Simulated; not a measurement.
# HgC4F6: a trial structure relaxed, part 2 of 3

Aim: relax HgC4F6 from this start, structure reported for this formula (P-1, No. 2), and see where it ends.

DFT PBE, scalar-relativistic, plane waves, PAW. The steps go on from the part before.

### Step 3. Rough relaxation on the coarse mesh

Contents of input.yaml:

```yaml
crystal:
  lattice:
    - [4.956, 0.0, 0.0]
    - [-1.69147, 5.47779, 0.0]
    - [-2.11542, -2.33664, 5.56312]
  atoms:
    - { symbol: Hg, position: [0.0, 0.0, 0.0] }
    - { symbol: C, position: [0.211, 0.131, 0.8091] }
    - { symbol: C, position: [0.789, 0.869, 0.1909] }
    - { symbol: C, position: [0.192, 0.324, 0.7372] }
    - { symbol: C, position: [0.808, 0.676, 0.2628] }
    - { symbol: F, position: [0.3881, 0.0127, 0.7443] }
    - { symbol: F, position: [0.6119, 0.9873, 0.2557] }
    - { symbol: F, position: [0.3306, 0.4104, 0.617] }
    - { symbol: F, position: [0.6694, 0.5896, 0.383] }
    - { symbol: F, position: [0.028, 0.4587, 0.7829] }
    - { symbol: F, position: [0.972, 0.5413, 0.2171] }
basis:
  ecutwfc: 420
kpoints:
  mp_grid: { grid: [4, 4, 4] }
hamiltonian:
  xc: pbe
scf:
  occupations: { method: gaussian, width: 0.1 }
  lower_state_search: "off"
output:
  forces: true
  stress: true
  eigenvalues: true
relax:
  adjacent_minimum: "off"
  f_tol: 0.04
  max_steps: 70
  cell: { stress_tol: 0.4 }
```

Command:

```
dft run input.yaml --threads 1 --pin off --max-ram 2560MiB --backend cpu --events-out ev --progress --plain --runs-dir out
```

Output:

```text
Warning: RAYON_NUM_THREADS=1 ignored (pool sized by the plan → 1); use --threads N
Engine: dft, x86_64-unknown-linux-gnu
Pseudopotentials: kind: paw
Pseudopotential: Hg, paw, valence charge 20, recommended cutoff 420 eV (normal), Hg.paw
Pseudopotential: C, paw, valence charge 4, recommended cutoff 420 eV (normal), C.paw
Pseudopotential: F, paw, valence charge 7, recommended cutoff 420 eV (normal), F.paw
Functional definition: PBE
  parameter kappa = 0.804
  parameter beta = 0.06672455060314922
  exchange = pbe_x(kappa = kappa, mu = beta*pi^2/3)
  correlation = pbe_c(beta = beta)
Crystal: 11 atoms, lattice volume = 151.027 Å³
Basis set: ecut = 420 eV, 2965 PW (Γ), exchange–correlation on 72×80×90 points (8 copies of the dense FFT grid, shifted against one another)
Bands: 50, of which v1, the nominal top of the filled ones, is band 39 counted from 1 (38 counted from 0)
Symmetry: 2 space group operations
Space group: P-1 (ITA 2), of the structure as read, at distance tolerance 5.3e-5 Å
k-points: 36 of 64
Non-local potential: Hg, projectors of the file, l = 0: 3, l = 1: 2, l = 2: 2, l = 3: 1
Non-local potential: C, projectors of the file, l = 0: 2, l = 1: 2, l = 2: 1
Non-local potential: F, projectors of the file, l = 0: 2, l = 1: 2, l = 2: 1
PAW form: soft (Blöchl's): semilocal exchange-correlation on the pseudo side does not see the compensation charge
PAW one-centre angular grid: Hg, 590 points (default); XC on 64 Gauss nodes
PAW one-centre angular grid: C, 110 points (default); XC on 64 Gauss nodes
PAW one-centre angular grid: F, 110 points (default); XC on 64 Gauss nodes
Initial density: superposition of atomic densities (neutral atoms: chi_scale 0, normalization atom), corrected by the library's trained network
Initial wavefunctions: pseudopotential atomic-orbital guess
Functional: x = pbe(κ = 0.804, μ = 0.2195149727645171), c = pbe(β = 0.06672455060314922)
SCF iter   1: F=—  HF=-19659.367155 eV  |F-HF|=—  |Δ(HF+E_count)|=         —  Δρ=2.37e-3  dr2=2.40e-3  ethr=1.77e-3  ⟨swp⟩=6.0  Hψ=7391  notcnv=0  defer=34
preconditioner: auto → Resta (q_TF=auto, 2.444 Å⁻¹)  ε∞=3.2  [insulator: Δε(μ)=3.559 eV  Ē_g=17.126 eV  σ=0.100 eV  W_gap=1.00  n_scr=38 (ndim 8)  ℏωp=25.3 eV  f_vac=0.208  D(μ)=0.00/eV (n_scr^D=0)  ε∞_Penn≈3.2]
SCF iter   2: F=—  HF=-19659.372105 eV  |F-HF|=—  |Δ(HF+E_count)|=   4.95e-3  Δρ=1.31e-3  dr2=7.49e-4  ethr=3.08e-6  ⟨swp⟩=2.0  Hψ=3349  notcnv=0  defer=42
SCF iter   3: F=—  HF=-19659.374123 eV  |F-HF|=—  |Δ(HF+E_count)|=   2.02e-3  Δρ=4.65e-4  dr2=2.29e-4  ethr=9.60e-7  ⟨swp⟩=2.0  Hψ=2765  notcnv=0  defer=42
SCF iter   4: F=—  HF=-19659.374177 eV  |F-HF|=—  |Δ(HF+E_count)|=   5.39e-5  Δρ=1.00e-4  dr2=1.15e-5  ethr=2.94e-7  ⟨swp⟩=2.0  Hψ=2756  notcnv=0  defer=42
SCF iter   5: F=—  HF=-19659.374190 eV  |F-HF|=—  |Δ(HF+E_count)|=   1.29e-5  Δρ=3.67e-5  dr2=1.87e-6  ethr=1.48e-8  ⟨swp⟩=2.0  Hψ=2635  notcnv=0  defer=42
SCF iter   6: F=—  HF=-19659.374192 eV  |F-HF|=—  |Δ(HF+E_count)|=   1.76e-6  Δρ=2.15e-5  dr2=4.78e-7  ethr=2.39e-9  ⟨swp⟩=2.0  Hψ=2914  notcnv=0  defer=42
SCF iter   7: F=-19659.374192 eV  HF=-19659.374192 eV  |F-HF|=1.19e-8  |Δ(HF+E_count)|=   6.58e-8  Δρ=5.82e-6  dr2=4.43e-8  ethr=1.28e-10  ⟨swp⟩=10.2  Hψ=8588  notcnv=0
SCF 1 converged in 7 iterations: F = -19659.374192 eV  dr2 = 4.43e-8
relax step   1: F+E_penalty+E_count = -19659.37419165 eV  Δ(F+E_penalty+E_count) = +0.000e0 eV  max|allowed force component| = 1.312e0 eV/Å  Δτ_max = 0.0000 Å  P = +8.055 GPa  Ω = 151.027 Å³  (7 SCF iters, dr2 threshold 1.00e-7 eV, accepted)
Crystal: 11 atoms, lattice volume = 169.491 Å³
Basis set: ecut = 420 eV, 3295 PW (Γ), exchange–correlation on 72×80×90 points (8 copies of the dense FFT grid, shifted against one another)
Initial density: handed on by an earlier stage of this run
Initial wavefunctions: those handed on with the density
iter 1 solved again at ethr=1.42e-3 eV; its pass at ethr=3.10e-3 eV (dr2=1.11e0 eV) is discarded
SCF iter   1: F=—  HF=-19659.916031 eV  |F-HF|=—  |Δ(HF+E_count)|=         —  Δρ=2.83e-2  dr2=1.11e0  ethr=1.42e-3  ⟨swp⟩=1.5  Hψ=8962  notcnv=0
preconditioner: auto → Resta (q_TF=auto, 2.397 Å⁻¹)  ε∞=3.0  [insulator: Δε(μ)=3.369 eV  Ē_g=16.740 eV  σ=0.100 eV  W_gap=1.00  n_scr=40 (ndim 8)  ℏωp=23.9 eV  f_vac=0.288  D(μ)=0.00/eV (n_scr^D=0)  ε∞_Penn≈3.0]
SCF iter   2: F=—  HF=-19659.635950 eV  |F-HF|=—  |Δ(HF+E_count)|=   2.80e-1  Δρ=1.29e-2  dr2=1.28e-1  ethr=1.42e-3  ⟨swp⟩=3.1  Hψ=3331  notcnv=0
SCF iter   3: F=—  HF=-19659.603650 eV  |F-HF|=—  |Δ(HF+E_count)|=   3.23e-2  Δρ=5.25e-3  dr2=3.20e-2  ethr=1.64e-4  ⟨swp⟩=2.8  Hψ=3250  notcnv=0  defer=42
SCF iter   4: F=—  HF=-19659.594333 eV  |F-HF|=—  |Δ(HF+E_count)|=   9.32e-3  Δρ=1.04e-3  dr2=2.26e-3  ethr=4.11e-5  ⟨swp⟩=2.7  Hψ=2743  notcnv=0  defer=42
SCF iter   5: F=—  HF=-19659.594031 eV  |F-HF|=—  |Δ(HF+E_count)|=   3.02e-4  Δρ=5.63e-4  dr2=4.13e-4  ethr=2.89e-6  ⟨swp⟩=2.0  Hψ=2640  notcnv=0  defer=42
SCF iter   6: F=—  HF=-19659.593987 eV  |F-HF|=—  |Δ(HF+E_count)|=   4.41e-5  Δρ=1.78e-4  dr2=4.38e-5  ethr=5.30e-7  ⟨swp⟩=2.0  Hψ=2762  notcnv=0  defer=46
SCF iter   7: F=—  HF=-19659.594002 eV  |F-HF|=—  |Δ(HF+E_count)|=   1.47e-5  Δρ=6.58e-5  dr2=5.89e-6  ethr=5.62e-8  ⟨swp⟩=2.1  Hψ=2673  notcnv=0  defer=49
SCF iter   8: F=-19659.594003 eV  HF=-19659.594002 eV  |F-HF|=3.75e-7  |Δ(HF+E_count)|=   5.13e-7  Δρ=2.05e-5  dr2=5.05e-7  ethr=1.41e-9  ⟨swp⟩=13.2  Hψ=8953  notcnv=0
SCF 2 converged in 8 iterations: F = -19659.594003 eV  dr2 = 5.05e-7
relax step   2: F+E_penalty+E_count = -19659.59400256 eV  Δ(F+E_penalty+E_count) = -2.198e-1 eV  max|allowed force component| = 6.004e-1 eV/Å  Δτ_max = 0.0663 Å  P = +1.098 GPa  Ω = 169.491 Å³  energy of the carried Pulay correction = -6.874e-2 eV  (8 SCF iters, dr2 threshold 1.10e-6 eV, accepted)
Crystal: 11 atoms, lattice volume = 167.064 Å³
Basis set: ecut = 420 eV, 3259 PW (Γ), exchange–correlation on 72×80×90 points (8 copies of the dense FFT grid, shifted against one another)
iter 1 solved again at ethr=3.14e-5 eV; its pass at ethr=3.10e-3 eV (dr2=2.45e-2 eV) is discarded
SCF iter   1: F=—  HF=-19659.633562 eV  |F-HF|=—  |Δ(HF+E_count)|=         —  Δρ=7.35e-3  dr2=2.49e-2  ethr=3.14e-5  ⟨swp⟩=1.9  Hψ=8408  notcnv=0
preconditioner: auto → Resta (q_TF=auto, 2.403 Å⁻¹)  ε∞=3.1  [insulator: Δε(μ)=3.556 eV  Ē_g=16.554 eV  σ=0.100 eV  W_gap=1.00  n_scr=38 (ndim 8)  ℏωp=24.0 eV  f_vac=0.255  D(μ)=0.00/eV (n_scr^D=0)  ε∞_Penn≈3.1]
SCF iter   2: F=—  HF=-19659.629740 eV  |F-HF|=—  |Δ(HF+E_count)|=   3.82e-3  Δρ=3.33e-3  dr2=3.37e-3  ethr=3.14e-5  ⟨swp⟩=2.0  Hψ=2806  notcnv=0
SCF iter   3: F=—  HF=-19659.629927 eV  |F-HF|=—  |Δ(HF+E_count)|=   1.87e-4  Δρ=1.37e-3  dr2=6.78e-4  ethr=4.32e-6  ⟨swp⟩=3.0  Hψ=2906  notcnv=0
SCF iter   4: F=—  HF=-19659.629985 eV  |F-HF|=—  |Δ(HF+E_count)|=   5.82e-5  Δρ=1.47e-4  dr2=3.26e-5  ethr=8.69e-7  ⟨swp⟩=2.9  Hψ=3100  notcnv=0
SCF iter   5: F=—  HF=-19659.629985 eV  |F-HF|=—  |Δ(HF+E_count)|=   7.02e-7  Δρ=8.05e-5  dr2=8.57e-6  ethr=4.18e-8  ⟨swp⟩=2.0  Hψ=2916  notcnv=0
SCF iter   6: F=-19659.629984 eV  HF=-19659.629984 eV  |F-HF|=8.77e-9  |Δ(HF+E_count)|=   7.88e-7  Δρ=2.79e-5  dr2=9.55e-7  ethr=1.41e-9  ⟨swp⟩=6.2  Hψ=9000  notcnv=0
SCF 3 converged in 6 iterations: F = -19659.629984 eV  dr2 = 9.55e-7
relax step   3: F+E_penalty+E_count = -19659.62998375 eV  Δ(F+E_penalty+E_count) = -3.598e-2 eV  max|allowed force component| = 2.732e-1 eV/Å  Δτ_max = 0.0249 Å  P = +0.455 GPa  Ω = 167.064 Å³  energy of the carried Pulay correction = -6.016e-2 eV  (6 SCF iters, dr2 threshold 1.10e-6 eV, accepted)
[... from here on, the SCF cycles and remarks between the steps are left out ...]
relax step   4: F+E_penalty+E_count = -19659.63640090 eV  Δ(F+E_penalty+E_count) = -6.417e-3 eV  max|allowed force component| = 8.635e-2 eV/Å  Δτ_max = 0.0115 Å  P = +0.006 GPa  Ω = 166.704 Å³  energy of the carried Pulay correction = -5.887e-2 eV  (5 SCF iters, dr2 threshold 1.10e-6 eV, accepted)
relax step   5: F+E_penalty+E_count = -19659.63606874 eV  Δ(F+E_penalty+E_count) = +3.322e-4 eV  max|allowed force component| = 2.399e-2 eV/Å  Δτ_max = 0.0092 Å  P = -0.051 GPa  Ω = 166.955 Å³  energy of the carried Pulay correction = -5.977e-2 eV  (6 SCF iters, dr2 threshold 4.66e-7 eV, accepted)
relax step   6: F+E_penalty+E_count = -19659.74190167 eV  Δ(F+E_penalty+E_count) = -1.058e-1 eV  max|allowed force component| = 2.533e-2 eV/Å  Δτ_max = 0.0000 Å  P = +1.004 GPa  Ω = 166.955 Å³  stress off target by 1.26e0 GPa  SCF on the basis re-selected at this cell (its energy is not comparable with the rows above)  (6 SCF iters)
relax step   7: F+E_penalty+E_count = -19659.74864065 eV  Δ(F+E_penalty+E_count) = -6.739e-3 eV  max|allowed force component| = 2.524e-2 eV/Å  Δτ_max = 0.0351 Å  P = +0.588 GPa  Ω = 173.710 Å³  energy of the carried Pulay correction = -2.919e-2 eV  (7 SCF iters, dr2 threshold 1.10e-6 eV, accepted)
relax step   8: F+E_penalty+E_count = -19659.71456122 eV  Δ(F+E_penalty+E_count) = +3.408e-2 eV  max|allowed force component| = 3.207e-2 eV/Å  Δτ_max = 0.0503 Å  P = +0.090 GPa  Ω = 182.604 Å³  energy of the carried Pulay correction = -8.038e-2 eV  (7 SCF iters, dr2 threshold 1.09e-6 eV, accepted)
relax step   9: F+E_penalty+E_count = -19659.81213910 eV  Δ(F+E_penalty+E_count) = -9.758e-2 eV  max|allowed force component| = 3.203e-2 eV/Å  Δτ_max = 0.0000 Å  P = +0.419 GPa  Ω = 182.604 Å³  stress off target by 5.83e-1 GPa  SCF on the basis re-selected at this cell (its energy is not comparable with the rows above)  (6 SCF iters)
relax step  10: F+E_penalty+E_count = -19659.79807843 eV  Δ(F+E_penalty+E_count) = +1.406e-2 eV  max|allowed force component| = 3.869e-2 eV/Å  Δτ_max = 0.0365 Å  P = +0.237 GPa  Ω = 189.338 Å³  energy of the carried Pulay correction = -2.629e-2 eV  (7 SCF iters, dr2 threshold 8.49e-7 eV, accepted)
relax step  11: F+E_penalty+E_count = -19659.77351535 eV  Δ(F+E_penalty+E_count) = +2.456e-2 eV  max|allowed force component| = 2.864e-2 eV/Å  Δτ_max = 0.0304 Å  P = +0.038 GPa  Ω = 194.807 Å³  energy of the carried Pulay correction = -5.384e-2 eV  (9 SCF iters, accepted)
iter 1 solved again at ethr=4.12e-7 eV; its pass at ethr=3.10e-3 eV (dr2=3.22e-4 eV) is discarded
SCF iter   1: F=—  HF=-19659.824360 eV  |F-HF|=—  |Δ(HF+E_count)|=         —  Δρ=7.83e-4  dr2=1.57e-4  ethr=4.12e-7  ⟨swp⟩=3.0  Hψ=12130  notcnv=0
preconditioner: auto → Resta (q_TF=auto, 2.342 Å⁻¹)  ε∞=2.9  [insulator: Δε(μ)=3.555 eV  Ē_g=16.212 eV  σ=0.100 eV  W_gap=1.00  n_scr=42 (ndim 8)  ℏωp=22.3 eV  f_vac=0.348  D(μ)=0.00/eV (n_scr^D=0)  ε∞_Penn≈2.9]
SCF iter   2: F=—  HF=-19659.829851 eV  |F-HF|=—  |Δ(HF+E_count)|=   5.49e-3  Δρ=3.46e-4  dr2=3.61e-5  ethr=2.01e-7  ⟨swp⟩=2.0  Hψ=3399  notcnv=0
SCF iter   3: F=—  HF=-19659.832115 eV  |F-HF|=—  |Δ(HF+E_count)|=   2.26e-3  Δρ=1.26e-4  dr2=4.10e-6  ethr=4.63e-8  ⟨swp⟩=2.0  Hψ=3081  notcnv=0
SCF iter   4: F=—  HF=-19659.832401 eV  |F-HF|=—  |Δ(HF+E_count)|=   2.86e-4  Δρ=1.24e-5  dr2=1.10e-7  ethr=5.25e-9  ⟨swp⟩=2.0  Hψ=3060  notcnv=0
SCF iter   5: F=—  HF=-19659.832402 eV  |F-HF|=—  |Δ(HF+E_count)|=   1.02e-6  Δρ=3.30e-6  dr2=1.20e-8  ethr=1.41e-10  ⟨swp⟩=2.0  Hψ=2873  notcnv=0
SCF iter   6: F=-19659.832402 eV  HF=-19659.832402 eV  |F-HF|=6.18e-9  |Δ(HF+E_count)|=   1.99e-9  Δρ=1.02e-6  dr2=1.57e-9  ethr=9.03e-12  ⟨swp⟩=7.5  Hψ=6620  notcnv=0
SCF 12 converged in 6 iterations: F = -19659.832402 eV  dr2 = 1.57e-9
relax step  12: F+E_penalty+E_count = -19659.83240171 eV  Δ(F+E_penalty+E_count) = -5.889e-2 eV  max|allowed force component| = 2.755e-2 eV/Å  Δτ_max = 0.0000 Å  P = +0.150 GPa  Ω = 194.807 Å³  stress off target by 2.56e-1 GPa  SCF on the basis re-selected at this cell (its energy is not comparable with the rows above)  (6 SCF iters)
basis re-selected at this cell: Δ(F+E_penalty+E_count) = -5.889e-2 eV, ΔP = +0.112 GPa vs the last step (what re-selecting the basis moved, of the pressure what is left beyond the Pulay correction that the steps carried, after the strain that the cell walked since its last selection, with what the two solves' SCF thresholds leave and, on support functions, any second-order correction that the steps lacked; it is no measure of the basis error at this ecutwfc). This SCF's stress stands 2.56e-1 GPa from its target on what of the cell is left free (relax.cell.stress_tol is 4.00e-1 GPa) and its largest allowed force component is 2.76e-2 eV/Å (relax.f_tol is 4.00e-2 eV/Å): within both
SCF converged after 6 iterations
Free energy (F): -19659.832402 eV
Harris-Foulkes:  -19659.832402 eV  (|F-HF|=6.18e-9)
Internal energy: -19659.832402 eV  (E = F + TS)
E sigma→0 (E₀):  -19659.832402 eV
Fermi energy:    3.090900 eV
--- Per-component energies (eV) ---
  E_band       = -1176.166834
  E_kinetic    = 2190.934950
  E_local      = -9554.630247  (includes V_loc(G=0)·N_el)
  E_nonlocal   = 618.295159
  E_hartree    = 3766.184798
  E_xc         = -881.776379
  E_vxc        = -1101.164577  (∫ρ·V_xc dr)
  E_paw        = -11542.398929  (= ΣΔE_a)
  E_vpaw       = -861.984878  (= ΣTr[D̂ρ^β])
  E_aug_tail   = 0.013215  (compensation charges beyond the density's cutoff)
  E_ewald      = -4256.454969
  E_smearing   = -0.000000  (= −TS)
  E_closure    = 0.000000  (closes the sum)
  Σ components = -19659.832402   (vs F -19659.832402, Δ=0.00e0)
--- Forces (eV/Å), atoms counted from 1 ---
  atom   1  Hg     0.00000000     0.00000000     0.00000000
  atom   2  C     -0.00917985    -0.00508754     0.00411152
  atom   3  C      0.00917985     0.00508754    -0.00411152
  atom   4  C      0.00177031    -0.01320700    -0.02755162
  atom   5  C     -0.00177031     0.01320700     0.02755162
  atom   6  F      0.01564891     0.00240412    -0.00008479
  atom   7  F     -0.01564891    -0.00240412     0.00008479
  atom   8  F      0.00278004     0.00523121     0.00720138
  atom   9  F     -0.00278004    -0.00523121    -0.00720138
  atom  10  F     -0.00870302     0.01090375     0.01186072
  atom  11  F      0.00870302    -0.01090375    -0.01186072
  max |Σ_I F_I| component: 0.00e0 eV/Å
--- Stress (GPa, compression-positive) ---
        0.108590      -0.012140      -0.003791
       -0.012137       0.118307       0.066221
       -0.003794       0.066225       0.223687
  P = ⅓ Tr σ = 0.1502 GPa (1.502 kbar)
--- Band table (eV; the first three rows and the last of 36) ---
  k-point 0: bands = ["-112.8426", "-61.4317", "-61.2227", "-61.1710", "-25.5258", "-25.4951", "-24.0528", "-24.0412", "-23.7104", "-23.6859", "-12.4174", "-12.2291", "-9.0667", "-8.7571", "-7.6343", "-7.4730", "-7.2392", "-6.7239", "-6.2278", "-6.1194", "-5.6316", "-4.8429", "-4.6542", "-4.4181", "-4.3956", "-4.2106", "-3.9565", "-3.9216", "-3.8215", "-3.7906", "-3.7876", "-3.7666", "-3.5794", "-3.1108", "-3.1000", "-1.5553", "-0.5144", "0.8832", "1.0550", "5.5566", "5.8128", "6.3908", "6.9315", "7.5727", "7.9546", "7.9693", "8.2149", "9.6256", "10.3799", "10.9936"]
  k-point 1: bands = ["-112.8426", "-61.4317", "-61.2227", "-61.1710", "-25.5213", "-25.4996", "-24.0518", "-24.0422", "-23.7115", "-23.6849", "-12.4021", "-12.2472", "-9.0317", "-8.7904", "-7.6288", "-7.4906", "-7.2246", "-6.7330", "-6.2207", "-6.0472", "-5.6879", "-4.8863", "-4.6504", "-4.4172", "-4.3943", "-4.2026", "-3.9821", "-3.9180", "-3.8210", "-3.8025", "-3.7669", "-3.7394", "-3.6058", "-3.1131", "-3.0859", "-1.5399", "-0.5231", "0.8768", "1.0745", "5.2876", "6.1108", "6.4354", "6.9211", "7.4314", "7.8050", "8.1405", "8.3432", "9.3141", "10.8321", "11.0023"]
  k-point 2: bands = ["-112.8426", "-61.4317", "-61.2227", "-61.1710", "-25.5116", "-25.5093", "-24.0504", "-24.0434", "-23.7126", "-23.6840", "-12.3821", "-12.2699", "-8.9820", "-8.8384", "-7.6225", "-7.5076", "-7.2112", "-6.7419", "-6.2162", "-5.9143", "-5.8023", "-4.9287", "-4.6464", "-4.4159", "-4.3924", "-4.1984", "-3.9927", "-3.9205", "-3.8401", "-3.7938", "-3.7528", "-3.6917", "-3.6533", "-3.1117", "-3.0758", "-1.5245", "-0.5322", "0.8716", "1.0948", "5.1334", "6.2497", "6.5272", "6.9385", "7.2953", "7.6966", "8.1876", "8.5031", "9.2905", "10.6627", "11.0824"]
  k-point 35: bands = ["-112.8426", "-61.4317", "-61.2227", "-61.1710", "-25.5057", "-25.5035", "-24.0726", "-24.0407", "-23.7048", "-23.6882", "-12.4015", "-12.2496", "-8.9453", "-8.8459", "-7.5765", "-7.5711", "-7.1842", "-6.6789", "-6.2036", "-5.9467", "-5.8284", "-4.8997", "-4.6448", "-4.4233", "-4.4129", "-4.3704", "-4.0512", "-3.9873", "-3.8659", "-3.7547", "-3.7186", "-3.6985", "-3.4746", "-3.2155", "-2.9016", "-1.5623", "-0.4198", "0.9146", "1.0678", "4.9294", "5.3958", "6.5532", "6.8917", "7.4510", "7.8091", "8.5077", "8.7987", "9.5978", "10.1657", "10.7548"]
--- Relaxed structure (9 steps of the walk, 9 accepted, 3 SCFs on fresh bases) ---
  F+E_penalty+E_count = -19659.83240171 eV   max|allowed force component| = 2.755e-2 eV/Å   (the final SCF, on the basis selected at the relaxed cell)
  cell:  # Å, volume = 194.8074 Å³
    - [5.377693388552968, -0.05981743997219893, -0.03004766378674903]
    - [-1.9015081538420098, 5.9275715082997475, 0.09765958462111403]
    - [-2.3009417038824496, -2.4054945855576237, 6.110202112687089]
  atoms:
    - { symbol: Hg, position: [0.0, 0.0, 0.0] }
    - { symbol: C, position: [0.20410620123609513, 0.13290421407283437, 0.8182727469178799] }
    - { symbol: C, position: [0.7958937987639049, 0.8670957859271653, 0.18172725308211987] }
    - { symbol: C, position: [0.18473580274422657, 0.31132513468260775, 0.74461717417236] }
    - { symbol: C, position: [0.8152641972557736, 0.6886748653173922, 0.25538282582763966] }
    - { symbol: F, position: [0.373926766311052, 0.02943244331133399, 0.7653840999626833] }
    - { symbol: F, position: [0.6260732336889482, 0.9705675566886663, 0.23461590003731658] }
    - { symbol: F, position: [0.31572148786056103, 0.3950396922434398, 0.627329017535006] }
    - { symbol: F, position: [0.684278512139439, 0.60496030775656, 0.3726709824649938] }
    - { symbol: F, position: [0.02586811953510948, 0.4276800879050236, 0.7802333097407209] }
    - { symbol: F, position: [0.9741318804648906, 0.5723199120949763, 0.21976669025927897] }
```

Wall time 4.1 min (1 thread of Intel Xeon Platinum 8259CL at 2.50GHz (Skylake/Cascade Lake), shared host); peak memory 0.64 GiB.

Step by step:

```csv
step,E - E(step 1) (eV/cell),largest force component (eV/Å),pressure (GPa),volume (Å³)
1,0.0000,1.3116,8.06,151.03
2,-0.2198,0.6004,1.10,169.49
3,-0.2558,0.2732,0.46,167.06
4,-0.2622,0.0863,0.01,166.70
5,-0.2619,0.0240,-0.05,166.95
6,-0.3677,0.0253,1.00,166.95
7,-0.3744,0.0252,0.59,173.71
8,-0.3404,0.0321,0.09,182.60
9,-0.4379,0.0320,0.42,182.60
10,-0.4239,0.0387,0.24,189.34
11,-0.3993,0.0286,0.04,194.81
12,-0.4582,0.0276,0.15,194.81
```

Step 1 is the start. Steps 6, 9, 12 each repeat the geometry before them on a plane-wave basis chosen anew, so the energy can jump there without any move. The walk judges its steps with a correction for the finite basis (Pulay term) that this column leaves out, so accepted steps can climb here and lower ones be refused.

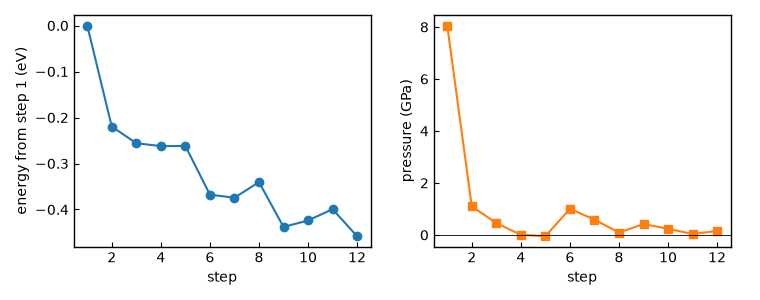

Energy and pressure along the relaxation.

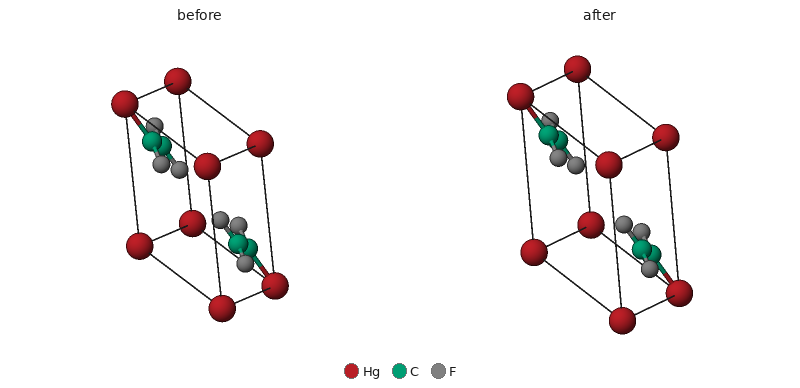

Before and after, at one scale.

|  | before | after | change |
| --- | --- | --- | --- |
| a (Å) | 4.956 | 5.378 | +8.5 % |
| b (Å) | 5.733 | 6.226 | +8.6 % |
| c (Å) | 6.394 | 6.958 | +8.8 % |
| α (°) | 104.57 | 102.38 | -2.1 % |
| β (°) | 109.32 | 109.37 | 0.0 % |
| γ (°) | 107.16 | 108.43 | +1.2 % |
| volume (Å³/atom) | 13.73 | 17.71 | +29.0 % |
| shortest distance (Å) | 1.284 | 1.329 | +3.5 % |
| space group (0.01 Å) | P-1 | P-1 | same |

The end holds layers, chains or molecules that no bond joins, and this functional has no dispersion term, so the space between them comes out too large.

Forces and stress were held to the start's 2 operations: a distortion of lower symmetry was not tested.

(Part 2 of 3 ends here.)
